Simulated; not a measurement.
## Molecular dynamics of B2SiH6O (part 1 of 2)

System: B2SiH6O, SMILES BO[SiH2]B.
Method: RKS PBE/def2-SVP.

The geometry comes from this level: PBE0-D4/def2-TZVP. Figures and captions count atoms from 1; the log counts them from 0 in places.

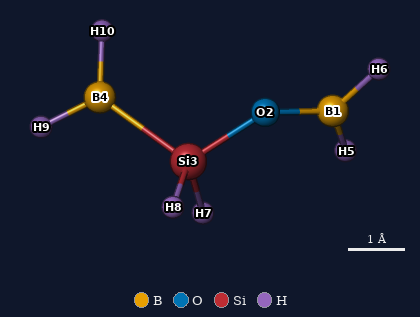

Fig. 1: The starting structure (ball-and-stick view, seen on its broad side; atoms are numbered from 1 in the order of the input). Bond lengths as drawn: B–H 1.19 to 1.20 Å, B–O 1.34 Å, B–Si 2.00 Å, H–Si 1.49 Å and O–Si 1.67 Å.

Key numbers:

| quantity | value |
| --- | --- |
| outcome | finished |
| mean temperature over the second half | 631 K |
| trajectory | 20 steps, 10 fs |
| ensemble | nvt_nose_hoover |
| temperature in the input | 1500 K |
| time step | 0.5 fs |
| potential energy (last step) | −11360.0112 eV |
| SCF solution under orbital rotations (last step) | stable |
| largest force (length of the vector) (last step) | 3.433 eV/Å |
| dipole moment (last step) | 1.13 D |
| hardware | 2 threads of Arm Neoverse V2, 108 GiB of memory available, shared host |
| wall time | 26 s (CPU time 49 s) |
| peak memory | 0.39 GiB |

So short a trajectory is not equilibrated. The mean temperature stays far from the 1500 K of the thermostat over the second half: the run isn't equilibrated.

Input file:
```yaml
crystal:
  periodic: [false, false, false]
  atoms:
    - {symbol: B, position_ang: [-1.561873, 1.345189, 0.643219]}
    - {symbol: O, position_ang: [-0.292293, 1.025740, 0.336885]}
    - {symbol: Si, position_ang: [0.359637, -0.110691, -0.691494]}
    - {symbol: B, position_ang: [1.554565, -1.416177, 0.241549]}
    - {symbol: H, position_ang: [-2.475148, 0.753147, 0.126303]}
    - {symbol: H, position_ang: [-1.748443, 2.223870, 1.437776]}
    - {symbol: H, position_ang: [-0.747171, -0.840530, -1.378568]}
    - {symbol: H, position_ang: [1.139163, 0.634032, -1.719271]}
    - {symbol: H, position_ang: [2.108018, -2.250591, -0.413916]}
    - {symbol: H, position_ang: [1.746647, -1.415189, 1.420418]}
basis:
  gaussian: {orbitals: def2-SVP}
hamiltonian: {xc: {name: PBE}}
md: {timestep: 0.5 fs, n_steps: 20, ensemble: nvt_nose_hoover, temperature: 1500, initial_velocities: maxwell_boltzmann, seed: 450}
```

Run as:
```bash
dft run in.yaml --threads 2 --pin off --events-out ev --progress --plain --max-ram 4352MiB
```

The program's output:
```
Functional definition: PBE
  name "PBE"
  cite "Perdew, Burke & Ernzerhof, Phys. Rev. Lett. 77, 3865 (1996) doi:10.1103/PhysRevLett.77.3865"
  parent pbe
  parameter kappa = 0.804
  parameter beta = 0.06672455060314922
  exchange = pbe_x(kappa = kappa, mu = beta*pi^2/3)
  correlation = pbe_c(beta = beta)
995 factors; their error is unknown
mean field evaluation 1: about -11355.8394 eV, gradient 4.9e1 eV
mean field evaluation 2: about -11332.0106 eV, gradient 1.2e2 eV
mean field evaluation 4: about -11361.0204 eV, gradient 5.7e0 eV
mean field evaluation 8: about -11361.1206 eV, gradient 5.9e-2 eV
mean field evaluation 16: about -11361.0708 eV, gradient 1.9e-5 eV
mean field -11361.07076490 eV, -417.5116497996 hartree, gradient 1.9e-5 eV, S^2 0.000000; 0 other end points of the search recorded, 0 dependent functions left out
the calculation of the forces begins
reference -11361.07080550 eV, -417.5116512916 hartree; 19, 19 occupied and 71, 71 virtual orbitals, 995 factors
md step     0: t =     0.00 fs  T =  1500.0 K  F+E_penalty+E_count = -11361.07076490 eV  E_kin = 1.551120 eV  conserved = -11359.51964491 eV  (25 SCF iters)
these checks for a lower state are left out or cut short: starts, cluster_reference, orbital_swaps, neighbouring_geometries, increment
995 factors; their error is unknown
mean field -11361.05661156 eV, -417.5111296742 hartree, gradient 2.1e-5 eV, S^2 0.000000; 0 other end points of the search recorded, 0 dependent functions left out
[... from here on the field's lines of each further geometry are left out, up to the last ...]
md step     1: t =     0.50 fs  T =  1486.5 K  F+E_penalty+E_count = -11361.05661156 eV  E_kin = 1.537135 eV  conserved = -11359.51947661 eV  (27 SCF iters)
md step     2: t =     1.00 fs  T =  1441.4 K  F+E_penalty+E_count = -11361.00952252 eV  E_kin = 1.490502 eV  conserved = -11359.51902152 eV  (27 SCF iters)
md step     3: t =     1.50 fs  T =  1371.4 K  F+E_penalty+E_count = -11360.93656747 eV  E_kin = 1.418187 eV  conserved = -11359.51838588 eV  (27 SCF iters)
md step     4: t =     2.00 fs  T =  1286.1 K  F+E_penalty+E_count = -11360.84765826 eV  E_kin = 1.329955 eV  conserved = -11359.51771831 eV  (27 SCF iters)
md step     5: t =     2.50 fs  T =  1195.4 K  F+E_penalty+E_count = -11360.75326199 eV  E_kin = 1.236123 eV  conserved = -11359.51717204 eV  (27 SCF iters)
md step     6: t =     3.00 fs  T =  1107.5 K  F+E_penalty+E_count = -11360.66205855 eV  E_kin = 1.145267 eV  conserved = -11359.51685312 eV  (27 SCF iters)
md step     7: t =     3.50 fs  T =  1027.6 K  F+E_penalty+E_count = -11360.57930203 eV  E_kin = 1.062624 eV  conserved = -11359.51678028 eV  (27 SCF iters)
md step     8: t =     4.00 fs  T =   957.1 K  F+E_penalty+E_count = -11360.50648285 eV  E_kin = 0.989757 eV  conserved = -11359.51688270 eV  (27 SCF iters)
md step     9: t =     4.50 fs  T =   895.0 K  F+E_penalty+E_count = -11360.44231276 eV  E_kin = 0.925492 eV  conserved = -11359.51704599 eV  (27 SCF iters)
md step    10: t =     5.00 fs  T =   838.9 K  F+E_penalty+E_count = -11360.38439110 eV  E_kin = 0.867526 eV  conserved = -11359.51717204 eV  (27 SCF iters)
md step    11: t =     5.50 fs  T =   787.0 K  F+E_penalty+E_count = -11360.33068077 eV  E_kin = 0.813865 eV  conserved = -11359.51721746 eV  (27 SCF iters)
md step    12: t =     6.00 fs  T =   738.4 K  F+E_penalty+E_count = -11360.28021865 eV  E_kin = 0.763535 eV  conserved = -11359.51719373 eV  (27 SCF iters)
md step    13: t =     6.50 fs  T =   692.9 K  F+E_penalty+E_count = -11360.23302081 eV  E_kin = 0.716506 eV  conserved = -11359.51714544 eV  (27 SCF iters)
md step    14: t =     7.00 fs  T =   651.0 K  F+E_penalty+E_count = -11360.18951435 eV  E_kin = 0.673163 eV  conserved = -11359.51711288 eV  (27 SCF iters)
md step    15: t =     7.50 fs  T =   612.9 K  F+E_penalty+E_count = -11360.14996808 eV  E_kin = 0.633756 eV  conserved = -11359.51711604 eV  (28 SCF iters)
md step    16: t =     8.00 fs  T =   578.4 K  F+E_penalty+E_count = -11360.11423602 eV  E_kin = 0.598151 eV  conserved = -11359.51714156 eV  (28 SCF iters)
md step    17: t =     8.50 fs  T =   547.4 K  F+E_penalty+E_count = -11360.08196337 eV  E_kin = 0.566030 eV  conserved = -11359.51715111 eV  (28 SCF iters)
md step    18: t =     9.00 fs  T =   519.7 K  F+E_penalty+E_count = -11360.05315247 eV  E_kin = 0.537442 eV  conserved = -11359.51709973 eV  (26 SCF iters)
md step    19: t =     9.50 fs  T =   496.5 K  F+E_penalty+E_count = -11360.02879941 eV  E_kin = 0.513405 eV  conserved = -11359.51696362 eV  (28 SCF iters)
the calculation of the forces begins
reference -11360.01123409 eV, -417.4727127608 hartree; 19, 19 occupied and 71, 71 virtual orbitals, 995 factors
995 factors; their error is unknown
mean field evaluation 192: about -11360.0112 eV, gradient 2.3e-5 eV
mean field -11360.01119358 eV, -417.4727112718 hartree, gradient 2.4e-5 eV, S^2 0.000000; 1 other end points of the search recorded, 0 dependent functions left out
the calculation of the forces begins
reference -11360.01123409 eV, -417.4727127608 hartree; 19, 19 occupied and 71, 71 virtual orbitals, 995 factors
md step    20: t =    10.00 fs  T =   479.8 K  F+E_penalty+E_count = -11360.01119358 eV  E_kin = 0.496190 eV  conserved = -11359.51676335 eV  (27 SCF iters)
```

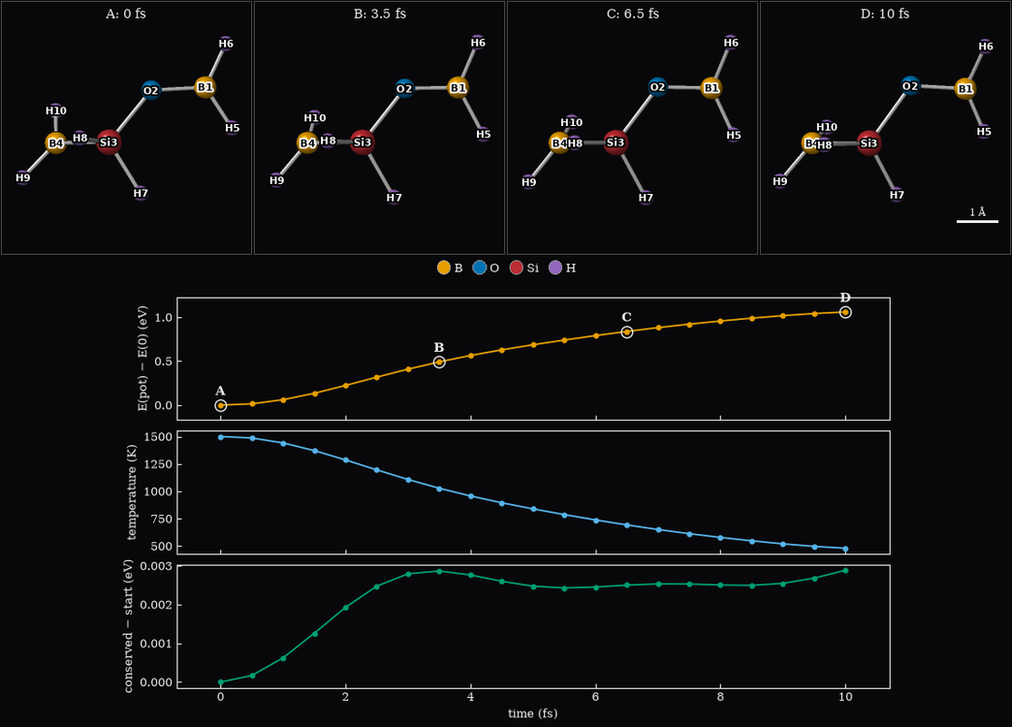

Fig. 2: Frames of the molecular dynamics (ball-and-stick, seen at a tilt) above the curves, on which the letters mark them. The trajectory kept here has 21 frames over 10 fs. The temperature starts at 1500 K, ranges from 480 to 1500 K and averages 631 K over the second half. The potential energy ends 1.060 eV above its first value. The conserved quantity stays within 0.0029 eV. After an unweighted best fit of the last frame on the first, the root-mean-square displacement is 0.26 Å, and H10 has moved furthest (0.43 Å).

```
Total energy: -11360.01123409 eV, -417.4727127608 hartree
Atom 0 at    -1.599172     1.320689     0.627112 Å, force     1.534161     1.702819    -0.237377 eV/Å
Atom 1 at    -0.272169     1.083375     0.438458 Å, force     0.591015    -0.812465    -1.364335 eV/Å
Atom 2 at     0.324860    -0.092368    -0.733999 Å, force     3.201487    -0.412220     1.170124 eV/Å
Atom 3 at     1.640713    -1.435293     0.243843 Å, force    -2.097202    -0.861434     0.024555 eV/Å
Atom 4 at    -2.331986     0.562637     0.138346 Å, force    -1.417864    -0.861246    -0.213857 eV/Å
Atom 5 at    -1.767009     2.462369     1.045529 Å, force    -0.608358    -0.410116     0.427469 eV/Å
Atom 6 at    -0.689543    -1.122176    -1.131965 Å, force    -0.336043     0.291398    -0.356562 eV/Å
Atom 7 at     1.417428     0.400395    -1.855795 Å, force    -1.808571     0.146362     0.824974 eV/Å
Atom 8 at     2.143080    -2.357296    -0.416076 Å, force     0.322673     0.650841     0.069260 eV/Å
Atom 9 at     1.376775    -1.798756     1.412951 Å, force     0.618701     0.566060    -0.344251 eV/Å
Dipole moment:     0.055583    -0.132426    -0.185972 e Å
```

Trajectory as extended XYZ (Å, eV, eV/Å), 20 of the 21 frames kept, from step=0 to step=20:
```
10
Properties=species:S:1:pos:R:3:forces:R:3 step=0 time_fs=0.0 energy=-11361.07077 temperature=1500.0
B    -1.5619    1.3452    0.6432   -0.0891   0.0424   0.0473
O    -0.2923    1.0257    0.3369   -0.0211   0.7082   0.6031
Si    0.3596   -0.1107   -0.6915    0.5599  -0.7930  -0.3770
B     1.5546   -1.4162    0.2415   -0.2423   0.2669  -0.1788
H    -2.4751    0.7531    0.1263   -0.3675  -0.2353  -0.2044
H    -1.7484    2.2239    1.4378   -0.0622   0.3578   0.3218
H    -0.7472   -0.8405   -1.3786   -0.2475  -0.1759  -0.1910
H     1.1392    0.6340   -1.7193    0.1667   0.1640  -0.2368
H     2.1080   -2.2506   -0.4139    0.2233  -0.3418  -0.2772
H     1.7466   -1.4152    1.4204    0.0799   0.0068   0.4931
10
Properties=species:S:1:pos:R:3:forces:R:3 step=1 time_fs=0.5 energy=-11361.05661 temperature=1486.5
B    -1.5611    1.3433    0.6437   -0.4763  -0.0709  -0.1916
O    -0.2927    1.0289    0.3426    0.1964   0.5540   0.4253
Si    0.3577   -0.1081   -0.6945    0.3122  -1.1943   0.0468
B     1.5616   -1.4165    0.2414   -0.4926   0.2912  -0.2663
H    -2.4776    0.7300    0.1106   -0.0727  -0.0025   0.0493
H    -1.7403    2.2447    1.4148   -0.1388   0.3142   0.3362
H    -0.7532   -0.8683   -1.3686   -0.1013  -0.0286  -0.1053
H     1.1471    0.6005   -1.7027    0.3415   0.4626  -0.5897
H     2.1023   -2.2586   -0.4103    0.2935  -0.3529  -0.3272
H     1.7198   -1.4402    1.4199    0.1381   0.0273   0.6223
10
Properties=species:S:1:pos:R:3:forces:R:3 step=2 time_fs=1.0 energy=-11361.00952 temperature=1441.4
B    -1.5604    1.3413    0.6442   -0.8318  -0.1375  -0.3872
O    -0.2931    1.0321    0.3483    0.4096   0.3998   0.2476
Si    0.3559   -0.1057   -0.6976    0.0439  -1.5853   0.4752
B     1.5686   -1.4168    0.2411   -0.7079   0.2873  -0.3023
H    -2.4803    0.7069    0.0950    0.1878   0.2179   0.2856
H    -1.7324    2.2662    1.3926   -0.2077   0.2359   0.3233
H    -0.7594   -0.8962   -1.3589    0.0472   0.1244  -0.0229
H     1.1558    0.5681   -1.6876    0.5308   0.7505  -0.9444
H     2.0973   -2.2674   -0.4075    0.3465  -0.3385  -0.3562
H     1.6933   -1.4651    1.4209    0.1815   0.0456   0.6815
10
Properties=species:S:1:pos:R:3:forces:R:3 step=3 time_fs=1.5 energy=-11360.93657 temperature=1371.4
B    -1.5599    1.3394    0.6446   -1.1422  -0.1512  -0.5371
O    -0.2934    1.0353    0.3541    0.6144   0.2480   0.0728
Si    0.3540   -0.1034   -0.7006   -0.2157  -1.9394   0.8811
B     1.5754   -1.4170    0.2408   -0.8905   0.2495  -0.2822
H    -2.4825    0.6843    0.0800    0.4039   0.4159   0.4955
H    -1.7250    2.2884    1.3712   -0.2687   0.1251   0.2881
H    -0.7656   -0.9237   -1.3492    0.1901   0.2769   0.0515
H     1.1659    0.5374   -1.6747    0.7125   1.0061  -1.2709
H     2.0932   -2.2770   -0.4055    0.3813  -0.2969  -0.3628
H     1.6673   -1.4899    1.4234    0.2148   0.0660   0.6639
10
Properties=species:S:1:pos:R:3:forces:R:3 step=4 time_fs=2.0 energy=-11360.84766 temperature=1286.1
B    -1.5596    1.3374    0.6449   -1.4005  -0.1140  -0.6445
O    -0.2937    1.0387    0.3599    0.8067   0.1011  -0.0962
Si    0.3521   -0.1012   -0.7035   -0.4325  -2.2314   1.2333
B     1.5820   -1.4172    0.2404   -1.0457   0.1749  -0.2092
H    -2.4838    0.6627    0.0663    0.5724   0.5861   0.6746
H    -1.7183    2.3108    1.3504   -0.3222  -0.0127   0.2375
H    -0.7713   -0.9506   -1.3395    0.3212   0.4236   0.1150
H     1.1776    0.5092   -1.6649    0.8582   1.2085  -1.5358
H     2.0899   -2.2873   -0.4044    0.3987  -0.2284  -0.3474
H     1.6418   -1.5146    1.4276    0.2437   0.0924   0.5728
```
